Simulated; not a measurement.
# Infrared and Raman lines of BeS

BeS in the cubic space group F4̄3m, with a = 4.796 Å. Zone-centre modes computed with LDA by linear response (a plane-wave cutoff of 1197 eV and 8 × 8 × 8 k-points). Each line is drawn with a width of 8 cm⁻¹, chosen for the plot; the lines are those of transverse modes, and the longitudinal ones of polar modes lie higher.

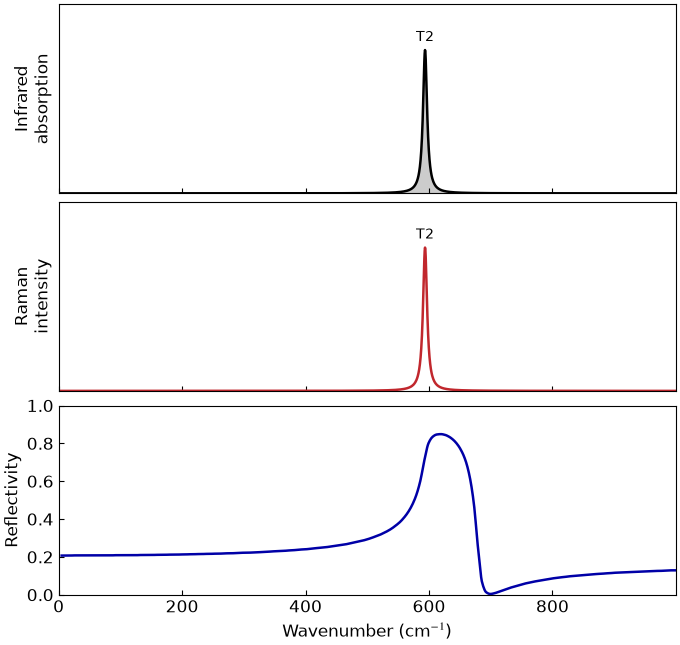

With two atoms in the primitive cell there are 3 optical modes. The two transverse ones lie at 593.6 cm⁻¹; the longitudinal one is lifted by its electric field. The crystal lacks a centre of inversion, which lets a mode appear in both spectra: 594 cm⁻¹. The vibrations raise the dielectric constant from 5.44 (electrons alone) to 7.14. By the Lyddane–Sachs–Teller relation the longitudinal partner of the single infrared mode then lies at 680 cm⁻¹. More than 80 % of the light is reflected from about 600 to 645 cm⁻¹: the reststrahlen band. The reflectivity treats each mode as an oscillator whose damping is assumed to be 2 % of its frequency.

Cost of the run (DFPT phonons and Raman tensors, LDA, BeS, 2 atoms, k-mesh 8×8×8, cutoff 1197.3 eV): 96 s of wall time on 4 threads of Arm Neoverse N1, shared host.
